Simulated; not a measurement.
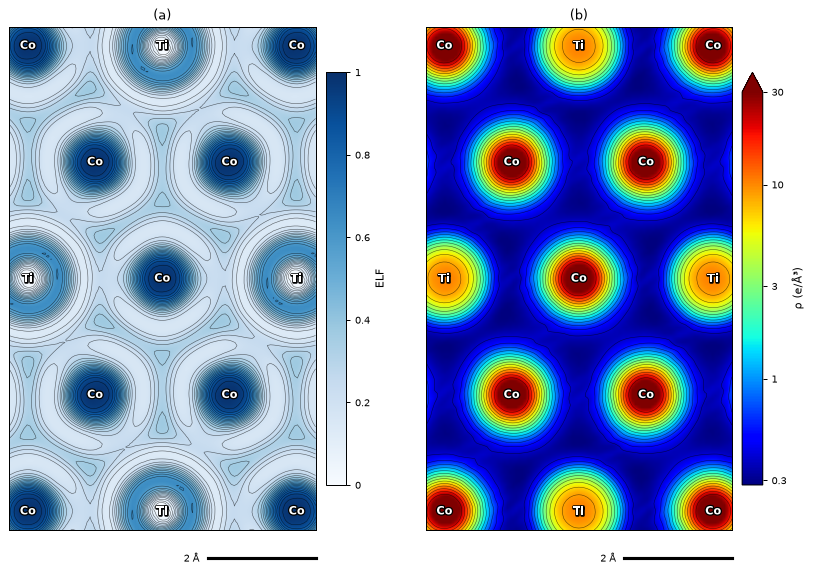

TiCo3. (a) ELF; (b) valence electron density on the (100) plane of the calculation cell.

Space group Pm-3m; spin-polarised.

The calculation used DFT PBEsol, scalar-relativistic, plane waves, PAW.

The density is the valence pseudo-density of a PAW calculation; it isn't the true density close to the nuclei.

```cif
data_structure
_symmetry_space_group_name_H-M 'P 1'
_symmetry_Int_Tables_number 1
_cell_length_a 4.9897
_cell_length_b 4.9897
_cell_length_c 4.9897
_cell_angle_alpha 60.000
_cell_angle_beta 60.000
_cell_angle_gamma 60.000
_cell_volume 87.84
loop_
_atom_site_label
_atom_site_type_symbol
_atom_site_fract_x
_atom_site_fract_y
_atom_site_fract_z
_atom_site_occupancy
Ti1 Ti 0.50000 0.50000 0.50000 1
Ti2 Ti 0.00000 0.00000 0.00000 1
Co1 Co 0.50000 0.00000 0.50000 1
Co2 Co 0.00000 0.50000 0.00000 1
Co3 Co 0.00000 0.50000 0.50000 1
Co4 Co 0.50000 0.00000 0.00000 1
Co5 Co 0.50000 0.50000 0.00000 1
Co6 Co 0.00000 0.00000 0.50000 1
```

Question: What do the fields say about this system?

Answer:
- The plane passes through Ti and Co nuclei.
- Ti–Co (2.49 Å): the density is about 0.35 e/Å³ at the midpoint; the ELF is about 0.25 at the midpoint: no shared electron pair shows on this line.
- Co–Co (2.49 Å): ρ at the midpoint is about 0.36 e/Å³; the ELF is about 0.30 at the midpoint.
- Between the atoms the lowest density in this plane is 0.28 e/Å³.
- The features right at Ti and Co lie inside the PAW spheres, where the map follows smoothed inner orbitals and isn't to be read closely.

Question: Does the calculation make it a metal, or give it a gap?

Answer: It is metallic or semimetallic at this level of theory: no gap opens.

Timing: the PBEsol single point behind this (8 atoms in its input) took 89 s on 2 threads of Arm Neoverse V2, with a peak memory of 1 GiB. Command: `dft run input.yaml --threads 2 --pin off --max-ram 5120MiB --backend cpu --events-out ev --progress --plain --runs-dir out`. The host was shared, so the time is rough. The program was a development build.
